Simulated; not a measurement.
**V_La (0) in a 64-atom cell of LiLaO2 (P2_1/c)**

Wanted: the geometry of V_La at charge 0 in LiLaO2 (P2_1/c), and the states that it brings. We take a cell of 64 host atoms with 1 La taken out.

Calculated with an electronic-structure code; plane-wave PAW DFT, PBEsol; relaxation and single points of a defect supercell.

## Step 1: Set-up

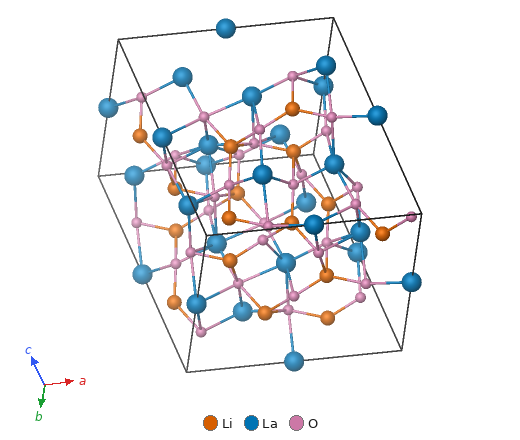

The starting structure, seen from a free direction (lithium orange, lanthanum blue, oxygen pink). Bonds to atoms that aren't drawn are left out. Some periodic images of atoms are drawn too.

The cell holds 63 atoms: 16 Li, 15 La and 32 O. Its edges and angles: a = 10.981 Å, b = 9.563 Å, c = 10.981 Å, α = 111.2°, β = 111.8°, γ = 111.1°. It derives from LiLaO2 (space group P2_1/c). Nearest the centre at fractional (0.313, 0.498, 0.614): O60 at 2.41 Å, O48 at 2.45 Å, O45 at 2.46 Å, O33 at 2.48 Å, O56 at 2.50 Å, O39 at 2.53 Å, O40 at 2.54 Å, Li7 at 2.75 Å.

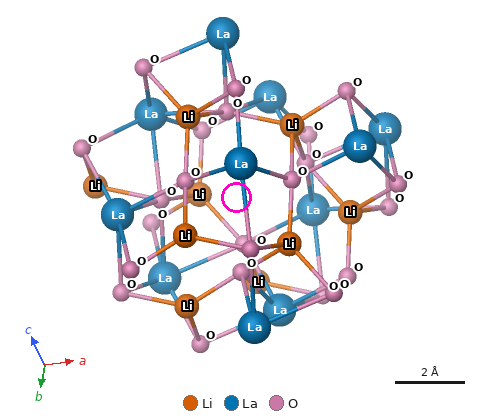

The atoms within 5 Å of the centre. A ring marks the centre wherever it is empty.

Screening for the image-charge correction: ε∞ = (4.50, 4.58, 4.51), ε0 = principal values (19.87, 20.07, 24.42), from a response run on this crystal (DFPT, PBEsol) at that run's own cell.

The cell's shortest repeat is 9.6 Å.

The total moment is held at 3 μB.

## Step 2: Geometry, PBEsol

Each atom starts 0.05 Å or so off its site in a random direction. Forces are taken at one point at (¼, ¼, ¼). The moment is locked at 3 μB to get this spin state; other moments, where tried, are runs of their own.

q0_M3.relax/input.yaml

```yaml
crystal:
  lattice:
    - [-7.10172383, 6.15869257, 5.67639954]
    - [4.55785073, -6.15869257, 5.72242795]
    - [7.10172383, 6.15869257, -5.67639954]
  atoms:
    - { symbol: Li, position: [0.33570452, 0.3238903, 0.34722589] }
    - { symbol: Li, position: [0.33570452, 0.8238903, 0.84722589] }
    - { symbol: Li, position: [0.83570452, 0.3238903, 0.84722589] }
    - { symbol: Li, position: [0.83570452, 0.8238903, 0.34722589] }
    - { symbol: Li, position: [0.02333559, 0.4261097, 0.26181421] }
    - { symbol: Li, position: [0.02333559, 0.9261097, 0.76181421] }
    - { symbol: Li, position: [0.52333559, 0.4261097, 0.76181421] }
    - { symbol: Li, position: [0.52333559, 0.9261097, 0.26181421] }
    - { symbol: Li, position: [0.16429548, 0.1761097, 0.65277411] }
    - { symbol: Li, position: [0.16429548, 0.6761097, 0.15277411] }
    - { symbol: Li, position: [0.66429548, 0.1761097, 0.15277411] }
    - { symbol: Li, position: [0.66429548, 0.6761097, 0.65277411] }
    - { symbol: Li, position: [0.47666441, 0.0738903, 0.73818579] }
    - { symbol: Li, position: [0.47666441, 0.5738903, 0.23818579] }
    - { symbol: Li, position: [0.97666441, 0.0738903, 0.23818579] }
    - { symbol: Li, position: [0.97666441, 0.5738903, 0.73818579] }
    - { symbol: La, position: [0.31346854, 0.49787746, 0.61403179] }
    - { symbol: La, position: [0.31346854, 0.99787746, 0.11403179] }
    - { symbol: La, position: [0.81346854, 0.49787746, 0.11403179] }
    - { symbol: La, position: [0.81346854, 0.99787746, 0.61403179] }
    - { symbol: La, position: [0.11615433, 0.25212254, 0.06559107] }
    - { symbol: La, position: [0.11615433, 0.75212254, 0.56559107] }
    - { symbol: La, position: [0.61615433, 0.25212254, 0.56559107] }
    - { symbol: La, position: [0.61615433, 0.75212254, 0.06559107] }
    - { symbol: La, position: [0.18653146, 0.00212254, 0.38596821] }
    - { symbol: La, position: [0.18653146, 0.50212254, 0.88596821] }
    - { symbol: La, position: [0.68653146, 0.00212254, 0.88596821] }
    - { symbol: La, position: [0.68653146, 0.50212254, 0.38596821] }
    - { symbol: La, position: [0.38384567, 0.24787746, 0.93440893] }
    - { symbol: La, position: [0.38384567, 0.74787746, 0.43440893] }
    - { symbol: La, position: [0.88384567, 0.24787746, 0.43440893] }
    - { symbol: La, position: [0.88384567, 0.74787746, 0.93440893] }
    - { symbol: O, position: [0.12729314, 0.05250471, 0.16469353] }
    - { symbol: O, position: [0.12729314, 0.55250471, 0.66469353] }
    - { symbol: O, position: [0.62729314, 0.05250471, 0.66469353] }
    - { symbol: O, position: [0.62729314, 0.55250471, 0.16469353] }
    - { symbol: O, position: [0.11218881, 0.19749529, 0.82478842] }
    - { symbol: O, position: [0.11218881, 0.69749529, 0.32478842] }
    - { symbol: O, position: [0.61218881, 0.19749529, 0.32478842] }
    - { symbol: O, position: [0.61218881, 0.69749529, 0.82478842] }
    - { symbol: O, position: [0.37270686, 0.44749529, 0.83530647] }
    - { symbol: O, position: [0.37270686, 0.94749529, 0.33530647] }
    - { symbol: O, position: [0.87270686, 0.44749529, 0.33530647] }
    - { symbol: O, position: [0.87270686, 0.94749529, 0.83530647] }
    - { symbol: O, position: [0.38781119, 0.30250471, 0.17521158] }
    - { symbol: O, position: [0.38781119, 0.80250471, 0.67521158] }
    - { symbol: O, position: [0.88781119, 0.30250471, 0.67521158] }
    - { symbol: O, position: [0.88781119, 0.80250471, 0.17521158] }
    - { symbol: O, position: [0.08328271, 0.18499896, 0.47130777] }
    - { symbol: O, position: [0.08328271, 0.68499896, 0.97130777] }
    - { symbol: O, position: [0.58328271, 0.18499896, 0.97130777] }
    - { symbol: O, position: [0.58328271, 0.68499896, 0.47130777] }
    - { symbol: O, position: [0.28630881, 0.06500104, 0.64828375] }
    - { symbol: O, position: [0.28630881, 0.56500104, 0.14828375] }
    - { symbol: O, position: [0.78630881, 0.06500104, 0.14828375] }
    - { symbol: O, position: [0.78630881, 0.56500104, 0.64828375] }
    - { symbol: O, position: [0.41671729, 0.31500104, 0.52869223] }
    - { symbol: O, position: [0.41671729, 0.81500104, 0.02869223] }
    - { symbol: O, position: [0.91671729, 0.31500104, 0.02869223] }
    - { symbol: O, position: [0.91671729, 0.81500104, 0.52869223] }
    - { symbol: O, position: [0.21369119, 0.43499896, 0.35171625] }
    - { symbol: O, position: [0.21369119, 0.93499896, 0.85171625] }
    - { symbol: O, position: [0.71369119, 0.43499896, 0.85171625] }
    - { symbol: O, position: [0.71369119, 0.93499896, 0.35171625] }
  supercell: [1, 1, 1]
  defects: [{ vacancy: 16 }]
basis:
  ecutwfc: 420
  xc_grid: 2
hamiltonian:
  xc: pbesol
kpoints:
  mp_grid: { grid: [1, 1, 1], shift: [0.25, 0.25, 0.25] }
magnetization:
  spin_polarized: true
  initial_magnetization: 3
  spin_locking: { lock_magnetization: hard }
scf:
  occupations: { method: fixed }
  max_iter: 80
output:
  forces: true
  charged_corrections:
    epsilon: [4.5, 4.58, 4.51]
    static_epsilon: [[20.94, 0.0, 1.74], [0.0, 19.87, 0.0], [1.74, 0.0, 23.55]]
relax:
  f_tol: 0.02
  max_steps: 80
  random_displacement: { amplitude: 0.05, seed: 2575 }
checkpoint:
  write: "../q0_M3.relax.run"
  compress: false
  write_wavefunctions: true
  write_every: 100000
```

The run is started by

```sh
$ dft run input.yaml --threads 4 --pin off --max-ram 14131MiB --backend cpu --events-out ev --progress --plain --runs-dir out
```

Numbers of over 12 decimals in the logs are rounded to 6 here.

Output:

```text
[... repeated set-up lines and file paths are left out, and long positions are rounded to six places ...]
Engine: dft, aarch64-unknown-linux-gnu
Pseudopotentials: kind: paw
Pseudopotential: Li, paw, valence charge 3, recommended cutoff 420 eV (normal), Li.paw
Pseudopotential: La, paw, valence charge 11, recommended cutoff 420 eV (normal), La.paw
Pseudopotential: O, paw, valence charge 6, recommended cutoff 420 eV (normal), O.paw
Functional definition: PBEsol
  exchange = pbesol_x
  correlation = pbesol_c
Crystal: 63 atoms, lattice volume = 819.245 Å³
Basis set: ecut = 420 eV, 16015 PW (Γ), exchange–correlation on 150×128×150 points (8 copies of the dense FFT grid, shifted against one another)
Bands: 267, of which v1, the nominal top of the filled ones, is band 203 counted from 1 (202 counted from 0)
Symmetry: 1 space group operations
k-points: 1
Non-local potential: Li, projectors of the file, l = 0: 3, l = 1: 2, l = 2: 1
Non-local potential: La, projectors of the file, l = 0: 3, l = 1: 2, l = 2: 2, l = 3: 3
Non-local potential: O, projectors of the file, l = 0: 2, l = 1: 2, l = 2: 1
PAW form: soft (Blöchl's): semilocal exchange-correlation on the pseudo side does not see the compensation charge
PAW frozen core: La, regenerated for the run's functional, and the local potential with it (the file was generated under x = pbe(κ = 0.804, μ = 0.219515), c = pbe(β = 0.066725))
PAW frozen core: O, regenerated for the run's functional, and the local potential with it (the file was generated under x = pbe(κ = 0.804, μ = 0.219515), c = pbe(β = 0.066725))
PAW one-centre angular grid: Li, 110 points (default); XC on 64 Gauss nodes
PAW one-centre angular grid: La, 590 points (default); XC on 64 Gauss nodes
PAW one-centre angular grid: O, 110 points (default); XC on 64 Gauss nodes
Initial density: superposition of atomic densities (chi_scale 0.1, normalization cell, long waves kept (reshape's long-wave potential 0.30 eV rms))
Starting moments: Σ|m| = 3 μB on 63 of 63 sites
Initial wavefunctions: pseudopotential atomic-orbital guess
Functional: x = pbesol(κ = 0.804, μ = 0.123457), c = pbesol(β = 0.046)
SCF iter   1: F=—  HF=-113714.424463 eV  |F-HF|=—  |Δ(HF+E_count)|=         —  Δρ=4.95e-2 (↑3.70e-2 ↓4.95e-2)  dr2=8.67e1  dr2_m=1.08e0  M=3.000 μB ∫|m|=3.085 μB  β_m=0.30  ethr=3.10e-3  ⟨swp⟩=5.0  Hψ=1812  notcnv=0  defer=94
preconditioner: auto → Resta (q_TF=auto, 2.426 Å⁻¹)  ε∞=6.1  [insulator: Δε(μ)=0.180 eV  Ē_g=10.667 eV  n_scr=190 (ndim 8)  ℏωp=24.0 eV  f_vac=0.001  ε∞_Penn≈6.1]
spin=Collinear: Resta preconditioning applied to the charge; magnetization (m = ρ↑ − ρ↓) channel mixes plain (no charge-response kernel on spin).
SCF iter   2: F=—  HF=-113703.548389 eV  |F-HF|=—  |Δ(HF+E_count)|=    1.09e1  Δρ=2.44e-2 (↑1.65e-2 ↓2.44e-2)  dr2=1.63e1  dr2_m=9.41e-1  M=3.000 μB ∫|m|=3.119 μB  β_m=0.34  ethr=3.10e-3  ⟨swp⟩=4.5  Hψ=921  notcnv=0  defer=118
SCF iter   3: F=—  HF=-113703.160649 eV  |F-HF|=—  |Δ(HF+E_count)|=   3.88e-1  Δρ=3.29e-2 (↑1.22e-2 ↓3.29e-2)  dr2=2.21e1  dr2_m=1.63e0  M=3.000 μB ∫|m|=3.220 μB  β_m=0.33  ethr=3.10e-3  ⟨swp⟩=3.5  Hψ=861  notcnv=0  defer=121
SCF iter   4: F=—  HF=-113702.305933 eV  |F-HF|=—  |Δ(HF+E_count)|=   8.55e-1  Δρ=2.07e-2 (↑9.37e-3 ↓2.07e-2)  dr2=9.72e0  dr2_m=5.90e-1  M=3.000 μB ∫|m|=3.189 μB  β_m=0.34  ethr=3.10e-3  ⟨swp⟩=2.5  Hψ=601  notcnv=0  defer=121
SCF iter   5: F=—  HF=-113702.259690 eV  |F-HF|=—  |Δ(HF+E_count)|=   4.62e-2  Δρ=3.15e-2 (↑6.59e-3 ↓3.15e-2)  dr2=1.76e1  dr2_m=1.41e0  M=3.000 μB ∫|m|=3.333 μB  β_m=0.25  ethr=2.40e-3  ⟨swp⟩=3.5  Hψ=795  notcnv=0  defer=121
SCF iter   6: F=—  HF=-113701.371167 eV  |F-HF|=—  |Δ(HF+E_count)|=   8.89e-1  Δρ=1.22e-2 (↑2.97e-3 ↓1.22e-2)  dr2=2.21e0  dr2_m=2.53e-1  M=3.000 μB ∫|m|=3.271 μB  β_m=0.29  ethr=2.40e-3  ⟨swp⟩=2.5  Hψ=554  notcnv=0  defer=121
SCF iter   7: F=—  HF=-113701.297450 eV  |F-HF|=—  |Δ(HF+E_count)|=   7.37e-2  Δρ=7.46e-3 (↑2.51e-3 ↓7.46e-3)  dr2=7.75e-1  dr2_m=9.36e-2  M=3.000 μB ∫|m|=3.284 μB  β_m=0.32  ethr=5.47e-4  ⟨swp⟩=1.5  Hψ=490  notcnv=0  defer=122
SCF iter   8: F=—  HF=-113701.292235 eV  |F-HF|=—  |Δ(HF+E_count)|=   5.21e-3  Δρ=5.48e-3 (↑1.64e-3 ↓5.48e-3)  dr2=3.75e-1  dr2_m=5.50e-2  M=3.000 μB ∫|m|=3.301 μB  β_m=0.45  ethr=1.91e-4  ⟨swp⟩=2.5  Hψ=423  notcnv=0  defer=125
SCF iter   9: F=—  HF=-113701.353642 eV  |F-HF|=—  |Δ(HF+E_count)|=   6.14e-2  Δρ=9.85e-3 (↑1.31e-3 ↓9.85e-3)  dr2=1.43e0  dr2_m=1.60e-1  M=3.000 μB ∫|m|=3.335 μB  β_m=0.28  ethr=9.27e-5  ⟨swp⟩=2.5  Hψ=604  notcnv=0  defer=124  recentre
SCF iter  10: F=—  HF=-113701.317567 eV  |F-HF|=—  |Δ(HF+E_count)|=   3.61e-2  Δρ=3.90e-3 (↑9.53e-4 ↓3.90e-3)  dr2=2.43e-1  dr2_m=2.45e-2  M=3.000 μB ∫|m|=3.316 μB  β_m=0.29  ethr=9.27e-5  ⟨swp⟩=3.0  Hψ=488  notcnv=0  defer=125
SCF iter  11: F=—  HF=-113701.318725 eV  |F-HF|=—  |Δ(HF+E_count)|=   1.16e-3  Δρ=1.97e-3 (↑5.80e-4 ↓1.97e-3)  dr2=5.02e-2  dr2_m=6.68e-3  M=3.000 μB ∫|m|=3.326 μB  β_m=0.35  ethr=6.01e-5  ⟨swp⟩=2.5  Hψ=423  notcnv=0  defer=125
SCF iter  12: F=—  HF=-113701.320348 eV  |F-HF|=—  |Δ(HF+E_count)|=   1.62e-3  Δρ=1.28e-3 (↑4.82e-4 ↓1.28e-3)  dr2=2.38e-2  dr2_m=2.73e-3  M=3.000 μB ∫|m|=3.328 μB  β_m=0.35  ethr=1.24e-5  ⟨swp⟩=2.0  Hψ=432  notcnv=0  defer=125
[...]
relax step   5: F+E_penalty+E_count = -113703.75706209 eV  Δ(F+E_penalty+E_count) = -6.281e-2 eV  max|allowed force component| = 1.223e-1 eV/Å  Δτ_max = 0.0928 Å  (14 SCF iters, dr2 threshold 7.34e-6 eV, accepted)
relax step   6: F+E_penalty+E_count = -113703.80255510 eV  Δ(F+E_penalty+E_count) = -4.549e-2 eV  max|allowed force component| = 1.358e-1 eV/Å  Δτ_max = 0.1445 Å  (13 SCF iters, dr2 threshold 4.54e-6 eV, accepted)
relax step   7: F+E_penalty+E_count = -113703.84033289 eV  Δ(F+E_penalty+E_count) = -3.778e-2 eV  max|allowed force component| = 1.091e-1 eV/Å  Δτ_max = 0.1438 Å  (13 SCF iters, dr2 threshold 5.60e-6 eV, accepted)
relax step   8: F+E_penalty+E_count = -113703.85629156 eV  Δ(F+E_penalty+E_count) = -1.596e-2 eV  max|allowed force component| = 5.885e-2 eV/Å  Δτ_max = 0.0699 Å  (12 SCF iters, dr2 threshold 7.68e-6 eV, accepted)
relax step   9: F+E_penalty+E_count = -113703.86666551 eV  Δ(F+E_penalty+E_count) = -1.037e-2 eV  max|allowed force component| = 1.009e-1 eV/Å  Δτ_max = 0.2000 Å  (14 SCF iters, dr2 threshold 1.01e-6 eV, accepted)
relax step  10: F+E_penalty+E_count = -113703.87440628 eV  Δ(F+E_penalty+E_count) = -7.741e-3 eV  max|allowed force component| = 4.261e-2 eV/Å  Δτ_max = 0.0153 Å  (10 SCF iters, dr2 threshold 2.96e-6 eV, accepted)
relax step  11: F+E_penalty+E_count = -113703.87342694 eV  Δ(F+E_penalty+E_count) = +9.793e-4 eV  max|allowed force component| = 5.831e-2 eV/Å  Δτ_max = 0.1420 Å  (17 SCF iters, rejected (line search))
relax step  12: F+E_penalty+E_count = -113703.88002670 eV  Δ(F+E_penalty+E_count) = -5.620e-3 eV  max|allowed force component| = 2.381e-2 eV/Å  Δτ_max = 0.0710 Å  (16 SCF iters, accepted)
relax step  13: F+E_penalty+E_count = -113703.88040759 eV  Δ(F+E_penalty+E_count) = -3.809e-4 eV  max|allowed force component| = 3.348e-2 eV/Å  Δτ_max = 0.0710 Å  (16 SCF iters, accepted)
relax step  14: F+E_penalty+E_count = -113703.87923639 eV  Δ(F+E_penalty+E_count) = +1.171e-3 eV  max|allowed force component| = 4.925e-2 eV/Å  Δτ_max = 0.0430 Å  (14 SCF iters, rejected (line search))
[...]
relax step  15: F+E_penalty+E_count = -113703.88155126 eV  Δ(F+E_penalty+E_count) = -1.144e-3 eV  max|allowed force component| = 1.035e-2 eV/Å  Δτ_max = 0.0215 Å  (13 SCF iters, accepted)
NSCF: frozen V_eff on 1 k-points
the band table was solved once a step of the walk had ended and its energy, with any forces and stress, was formed, with the checks that follow a solve (2755 applications of the Hamiltonian). They found nothing against the state; [...]
SCF converged after 13 iterations
Stability checked in part: among states of this total moment the steps that led to this state did not find it unstable. No probe was made; neither looks for a lower state of another moment (fixed_total_moment; see scf.lower_state_search)
Magnetization: 3.0000 μB (204.0000 up, 201.0000 down)
Absolute magnetization: 3.3309 μB (∫|ρ↑−ρ↓|, with the PAW one-centre terms)
Spin contamination: 0.0062 ħ² per cell (⟨S²⟩ above its minimum at these occupations)
Per-site moments (μB) at R_I (Å): [(-7.635298303658661e-5, 0.750448), (-0.000800083, 0.794938), (-0.000570421, 0.777532), [... 60 left out ...]
Free energy (F): -113703.881551 eV
Harris-Foulkes:  -113703.881551 eV  (|F-HF|=8.73e-10)
Internal energy: -113703.881551 eV  (E = F + TS)
E sigma→0 (E₀):  -113703.881551 eV
Fermi energy:    7.848793 (↑ 7.796892, ↓ 7.848793) eV
--- Per-component energies (eV) ---
  E_band       = -1482.136555
  E_kinetic    = 8864.918565
  E_local      = -16914.880672  (includes V_loc(G=0)·N_el)
  E_nonlocal   = 2489.069999
  E_hartree    = 5929.234995
  E_xc         = -4613.140295
  E_vxc        = -5468.873719  (∫ρ·V_xc dr)
  E_paw        = -85124.328550  (= ΣΔE_a)
  E_vpaw       = -2310.917409  (= ΣTr[D̂ρ^β])
  E_aug_tail   = 0.077215  (compensation charges beyond the density's cutoff)
  E_ewald      = -24338.504663
  E_core_change = 3.671855  (= ΣΔE_core)
  E_smearing   = -0.000000  (= −TS)
  E_closure    = -0.000000  (closes the sum)
  Σ components = -113703.881551   (vs F -113703.881551, Δ=0.00e0)
--- Forces (eV/Å), atoms counted from 1 ---
  atom   1  Li    -0.00124877    -0.00039478     0.00219466
  atom   2  Li    -0.00119568     0.00035852    -0.00275252
  [... 4 atoms left out ...]
  atom   7  Li    -0.00192579    -0.00435018    -0.00254359
  [... 25 atoms left out ...]
  atom  33  O     -0.00056764     0.00275662    -0.00173676
  [... 5 atoms left out ...]
  atom  39  O      0.00259684     0.00093071     0.00122760
  atom  40  O      0.00058516     0.00144497     0.00130691
  [... 4 atoms left out ...]
  atom  45  O     -0.00310529    -0.00205733     0.00067030
  [... 2 atoms left out ...]
  atom  48  O     -0.00359476    -0.00324352    -0.00090073
  [... 7 atoms left out ...]
  atom  56  O     -0.00124823     0.00036055    -0.00431926
  [... 3 atoms left out ...]
  atom  60  O      0.00197466     0.00192192    -0.00374968
  [... 3 atoms left out ...]
  max |Σ_I F_I| component: 3.68e-5 eV/Å
--- Band table (eV) ---
  k-point 0 ↑: bands = ["-34.7061", "-34.6678", "-34.6053", "-34.5524", [... 259 left out ...] "13.4290", "13.4330", "13.4425", "13.4495"]
  k-point 0 ↓: bands = ["-34.7079", "-34.6684", "-34.6077", "-34.5551", [... 259 left out ...] "13.4337", "13.4384", "13.4474", "13.4546"]
--- Relaxed structure (15 steps of the walk, 13 accepted, 0 SCFs on fresh bases) ---
  F+E_penalty+E_count = -113703.88155126 eV   max|allowed force component| = 1.035e-2 eV/Å
  atoms:
    - { symbol: Li, position: [0.318238, 0.329625, 0.359950] }
    - { symbol: Li, position: [0.335312, 0.802032, 0.833656] }
    [... 4 atoms left out ...]
    - { symbol: Li, position: [0.444766, 0.455065, 0.712131] }
    [... 25 atoms left out ...]
    - { symbol: O, position: [0.110144, 0.566560, 0.672129] }
    [... 5 atoms left out ...]
    - { symbol: O, position: [0.628812, 0.706338, 0.836646] }
    - { symbol: O, position: [0.377055, 0.449936, 0.851138] }
    [... 4 atoms left out ...]
    - { symbol: O, position: [0.391002, 0.824867, 0.682432] }
    [... 2 atoms left out ...]
    - { symbol: O, position: [0.053916, 0.136182, 0.458743] }
    [... 7 atoms left out ...]
    - { symbol: O, position: [0.430041, 0.318926, 0.522789] }
    [... 3 atoms left out ...]
    - { symbol: O, position: [0.195158, 0.425723, 0.326913] }
    [... 3 atoms left out ...]
```

Run time: 7.6 min. Hardware: 4 threads of Arm Neoverse V1, shared host; peak memory 2.6 GiB; 30 min of CPU time.

Relaxation path:

```csv
step,energy less that of the first step (eV),largest force component (eV/Å)
1,0.0000,1.3462
2,-1.6414,0.8196
3,-2.1818,0.3164
4,-2.3693,0.2219
5,-2.4321,0.1223
6,-2.4776,0.1358
7,-2.5154,0.1091
8,-2.5314,0.0588
9,-2.5417,0.1009
10,-2.5495,0.0426
11,-2.5485,0.0583
12,-2.5551,0.0238
13,-2.5555,0.0335
14,-2.5543,0.0492
15,-2.5566,0.0103
```

Relaxation steps 11, 14 were tried and not accepted.

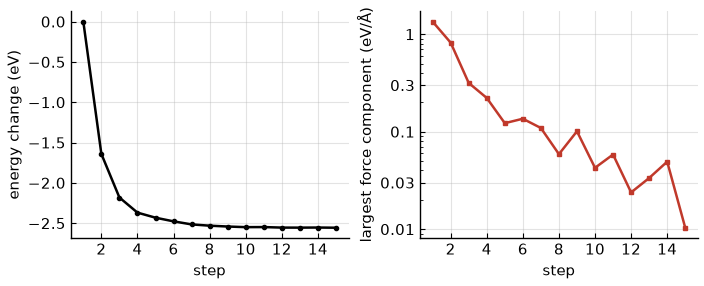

Energy and largest force along the relaxation.

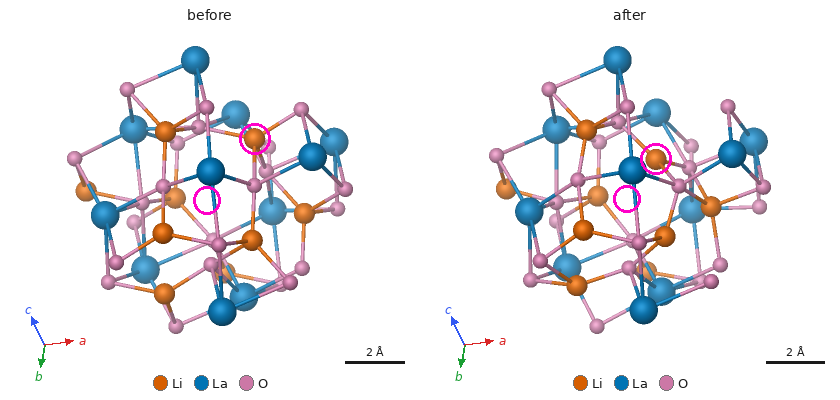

Before and after: the atoms that start within 5 Å of the centre. Li7, which moves most, is ringed if it is among them. A ring with no atom in it marks the empty centre.

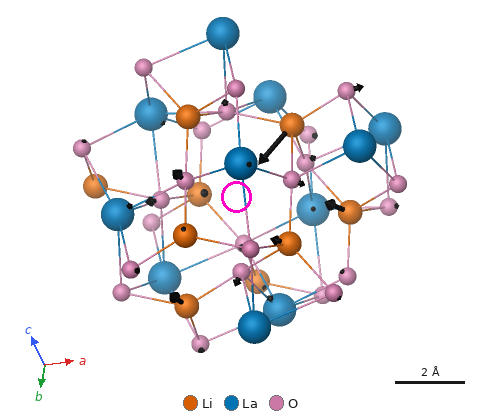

Displacements in the relaxation from the typed sites near the centre, exaggerated, the mean shift taken out; the longest in the cell stands for 1.03 Å. A ring marks the centre wherever it is empty.

The atoms that moved most (Å, from the sites as typed, ahead of the random displacement, the mean shift of all atoms taken out):

```csv
atom,dx,dy,dz,length
Li7,0.350,-0.970,0.004,1.031
Li12,-0.136,-0.079,-0.633,0.652
Li5,-0.192,0.026,-0.524,0.558
Li4,0.120,0.077,0.444,0.466
O48,-0.090,0.041,-0.373,0.386
O33,0.251,-0.148,-0.057,0.297
Li1,0.253,-0.066,-0.137,0.295
O62,-0.107,0.179,0.141,0.252
```

The largest force component ends at 0.0103 eV/Å, within the tolerance of 0.02 eV/Å. The energy fell by 2.56 eV, counted from the randomly displaced start.

Neighbours of the ideal centre at the end:

```csv
atom,distance (Å)
Li7,1.732
O60,2.616
O56,2.619
O45,2.641
O39,2.676
O40,2.688
Li1,2.700
O33,2.763
```

(Part 1 of 2 ends here.)

[Logs are printed without paths, hosts, clocks, repeated set-up lines and the standing remarks that a program may print on its own settings, such as how far it seeks lower states.]

[Hosts, paths, dates, database ids (printed as entryN), source tags and the programs' standing remarks are cut or masked in the printed files.]

[A defect's name tells the site on which it was built; relaxed atoms can leave that site.]

[For some hosts the program warned that the k-mesh of the response run may be too coarse for force constants and the static dielectric constant; such warnings are not shown here.]
